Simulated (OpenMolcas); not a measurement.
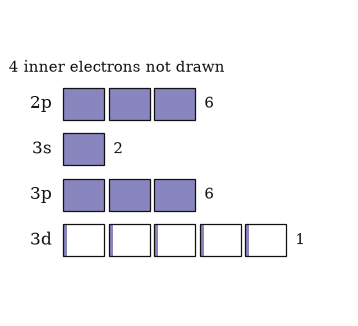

**Figure 1.** The outer shells of the leading configuration of the lowest level: a box for each of the 2l + 1 orbitals, shaded by the share of the shell that is filled, with the electron count at the right.

V⁴⁺: multiconfigurational calculation

System: V⁴⁺, among 6 point charges of −0.8 e at 1.68 Å, octahedron (Oh), whose field is part of the energies.
Method: state-averaged CASSCF, active space 1 electron in the shell 3d, basis ANO-RCC-VDZP, DKH2 scalar Hamiltonian, spin-orbit coupling by RASSI with atomic mean-field integrals (OpenMolcas).

Input file:
```
&GATEWAY
Coord
1

V 0.0 0.0 0.0
Basis=ANO-RCC-VDZP
Group=XYZ
NoMove
AngMom=0.0 0.0 0.0
AMFI
XField
3 Angstrom 0
1.680000 0.000000 0.000000 -0.800000
0.000000 1.680000 0.000000 -0.800000
0.000000 0.000000 1.680000 -0.800000
&SEWARD
&RASSCF
FileOrb=start.orb
Symmetry=1
Spin=2
nActEl=1 0 0
Inactive=3 6
Ras2=5 0
CIRoot=5 5 1
SDav=5
CIMx=300
Iter=120 100
PrWF=0.3
OrbListing=Nothing
MaxOrb=0
>>> COPY $Project.JobIph JOB001
&RASSI
NrOfJobIphs=1 5
1 2 3 4 5
IphNames
JOB001
EJob
SpinOrbit
DIPRint=1.0
SOCoupling=1000.0
Subsets=2
Property=9
'ANGMOM' 1 'ANGMOM' 2 'ANGMOM' 3 'MLTPL  1' 1 'MLTPL  1' 2 'MLTPL  1' 3
'AMFI' 1 'AMFI' 2 'AMFI' 3
SOProperty=3
'ANGMOM' 1 'ANGMOM' 2 'ANGMOM' 3
```

The file start.orb holds starting orbitals from an earlier step. A driver script formed the levels outside the program, from RASSI's spin-orbit matrix and the active-space energies, averaged over the components of each term or state.

Run as:
```bash
OMP_NUM_THREADS=1 MOLCAS_MEM=1689 MOLCAS_PROJECT=a pymolcas a.inp > a.log  # once for each step of the input, in one work folder
```

Output (extracts):
```
--- SEWARD ---
Basis set label: V.ANO-RCC...5S4P2D1F.

      Electronic valence basis set:
      ------------------
      Associated Effective Charge  23.000000 au
      Associated Actual Charge     23.000000 au
      Nuclear Model: Point charge

      Shell  nPrim  nBasis  Cartesian Spherical Contaminant
         s      21       5        X
         p      15       4        X
         d      10       2                 X
         f       6       1                 X
                  Relativistic Douglas-Kroll-Hess integrals:
                    - DKH order of Hamiltonian: 2
                    - DKH order of Properties : 0
                  Atomic mean-field integrals
--- RASSCF ---
Wave function specifications:
      -----------------------------

      Number of closed shell electrons          18
      Number of electrons in active shells       1
      Max number of holes in RAS1 space          0
      Max nr of electrons in RAS3 space          0
      Number of inactive orbitals                9
      Number of active orbitals                  5
      Number of secondary orbitals              20
      Spin quantum number                      0.5
      State symmetry                             1
Orbital specifications:
      -----------------------

      Symmetry species                           1   2
                                                ag  au
      Frozen orbitals                            0   0
      Inactive orbitals                          3   6
      Active orbitals                            5   0
      RAS1 orbitals                              0   0
      RAS2 orbitals                              5   0
      RAS3 orbitals                              0   0
      Secondary orbitals                         7  13
      Deleted orbitals                           0   0
      Number of basis functions                 15  19
      Number of CSFs                             5
      Number of root(s) required                 5
      Iter CI   SX   CI       RASSCF       Energy    max ROT     max BLB   max BLB  Level Ln srch  Step   QN
          iter iter root      energy       change     param      element    value   shift minimum  type update
 Nr of preliminary CI iterations:   1
        1   1    5    0  -950.46654251    0.00E+00  -3.46E-01*   5  11 2 -5.29E-01*  0.02   0.00    SX    NO
        2   1    5    0  -950.73062777   -2.64E-01*  4.76E-02    4  10 2  8.20E-02*  0.18   0.00    SX    NO
        3   1    4    0  -950.73448636   -3.86E-03* -1.55E-02    6  12 2 -7.93E-03*  0.14   0.00    SX    NO
        4   1    4    0  -950.73466501   -1.79E-04*  4.04E-03    4  10 2  2.87E-03*  0.15   0.00    SX    NO
        5   1    4    0  -950.73467660   -1.16E-05*  8.51E-04    6  12 2 -6.53E-04*  0.15   0.80    QN   YES
        6   1    3    0  -950.73467743   -8.31E-07* -8.54E-06    6   9 2  1.77E-05   0.15   1.00    QN   YES
        7   1    2    0  -950.73467743   -2.63E-10  -1.31E-06    5   8 2  2.27E-06   0.15   1.10    QN   YES
      Convergence after  7 iterations
        8   1    2    0  -950.73467743   -5.00E-12  -1.31E-06    4   7 2 -7.25E-08   0.15   1.10    QN   YES
      Natural orbitals and occupation numbers for root  1
      sym 1:   1.000000   0.000000   0.000000  -0.000000  -0.000000
      Natural orbitals and occupation numbers for root  2
      sym 1:   0.000000  -0.000000   0.000000   1.000000  -0.000000
      Natural orbitals and occupation numbers for root  3
      sym 1:   0.000000   1.000000   0.000000  -0.000000   0.000000
::    RASSCF root number  1 Total energy:   -950.74160647
::    RASSCF root number  2 Total energy:   -950.74160647
::    RASSCF root number  3 Total energy:   -950.74160647
::    RASSCF root number  4 Total energy:   -950.72428387
::    RASSCF root number  5 Total energy:   -950.72428387
--- RASSI ---
SPIN-FREE ENERGIES:
  (Shifted by EMIN (a.u.) =       -950.7416064686)

 SF State       Relative EMIN(au)   Rel lowest level(eV)    D:o, cm**(-1)      L_eff

     1             0.0000000000        0.0000000000              0.0000         2.0
     2             0.0000000000        0.0000000000              0.0000         2.0
     3             0.0000000000        0.0000000000              0.0000         2.0
     4             0.0173225942        0.4713718009           3801.8700         2.0
     5             0.0173225942        0.4713718009           3801.8700         2.0
     Dipole printing threshold changed to   1.00000000E+00
Eigenvalues of complex Hamiltonian:
   -----------------------------------
  (Shifted by EMIN (a.u.) =       -950.7416064686)

 SO State       Relative EMIN(au)   Rel lowest level(eV)    D:o, cm**(-1)     J-value

     1            -0.0006338005        0.0000000000              0.0000         1.6
     2            -0.0006338005        0.0000000000              0.0000         1.7
     3            -0.0006338005        0.0000000000              0.0000         1.3
     4            -0.0006338005        0.0000000000              0.0000         1.2
     5             0.0010713821        0.0464003831            374.2443         2.0
     6             0.0010713821        0.0464003831            374.2443         2.0
     7             0.0174207036        0.4912880843           3962.5056         2.2
     8             0.0174207036        0.4912880843           3962.5056         2.2
     9             0.0174207036        0.4912880843           3962.5056         1.2
    10             0.0174207036        0.4912880843           3962.5056         1.2
Weights of the five most important spin-orbit-free states for each spin-orbit state.

 SO State  Total energy (au)           Spin-free states, spin, and weights
 -------------------------------------------------------------------------------------------------------
    1        -0.000634       3 0.5  0.6625    1 0.5  0.1760    2 0.5  0.1561    5 0.5  0.0040    4 0.5  0.0014
    2        -0.000634       2 0.5  0.6124    3 0.5  0.2238    1 0.5  0.1584    5 0.5  0.0042    4 0.5  0.0013
    3        -0.000634       1 0.5  0.4627    3 0.5  0.4338    2 0.5  0.0981    4 0.5  0.0038    5 0.5  0.0016
    4        -0.000634       1 0.5  0.5291    2 0.5  0.4595    3 0.5  0.0060    4 0.5  0.0043    5 0.5  0.0011
    5         0.001071       2 0.5  0.3333    3 0.5  0.3333    1 0.5  0.3333    4 0.5  0.0000    5 0.5  0.0000
    6         0.001071       2 0.5  0.3333    3 0.5  0.3333    1 0.5  0.3333    4 0.5  0.0000    5 0.5  0.0000
    7         0.017421       5 0.5  0.9946    3 0.5  0.0027    2 0.5  0.0027    1 0.5  0.0000    4 0.5  0.0000
    8         0.017421       5 0.5  0.9946    3 0.5  0.0027    2 0.5  0.0027    1 0.5  0.0000    4 0.5  0.0000
    9         0.017421       4 0.5  0.9946    1 0.5  0.0036    2 0.5  0.0009    3 0.5  0.0009    5 0.5  0.0000
   10         0.017421       4 0.5  0.9946    1 0.5  0.0036    2 0.5  0.0009    3 0.5  0.0009    5 0.5  0.0000
 -------------------------------------------------------------------------------------------------------
```

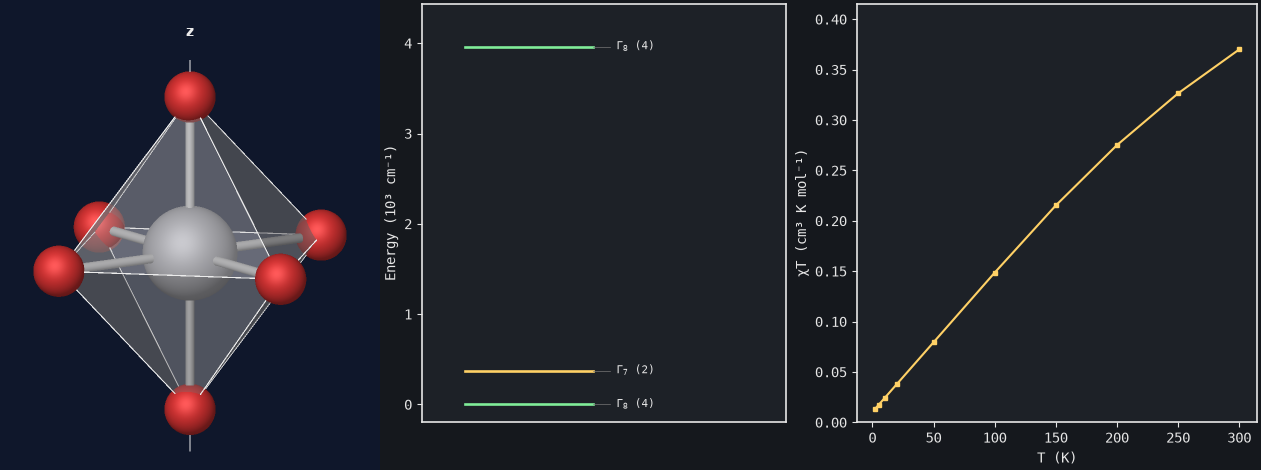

**Figure 2.** V⁴⁺ (3d) among 6 point charges of −0.8 e at 1.68 Å, arranged as: octahedron (Oh), with its levels and susceptibility. Labels give the representation in O, Td, D4 or D3 as the site allows (double group for half-integer spin) where it could be assigned and, in brackets, the degeneracy; spin-free states, where drawn, share the zero of the spin-orbit levels. Powder susceptibility by Van Vleck's formula. The ground level is Γ₈, 4-fold degenerate, 100 % from states of spin multiplicity 2. The next level lies at 374 cm⁻¹ (Γ₇). χT is 0.0131 cm³ K mol⁻¹ at 2 K and 0.370 at 300 K, an effective moment of 1.72 μB.

Key numbers:

| quantity | value |
| --- | --- |
| outcome | converged |
| energy of the lowest spin-free term | −950.74161 hartree |
| energy of the lowest spin-orbit level | −950.74224 hartree |
| largest spread among components of a term | 0.0 cm⁻¹ |
| hardware | 1 CPU thread, shared host |
| wall time | 1.4 s |

Notes:

Limits: point charges lack covalency, field too small at true ligand charges.
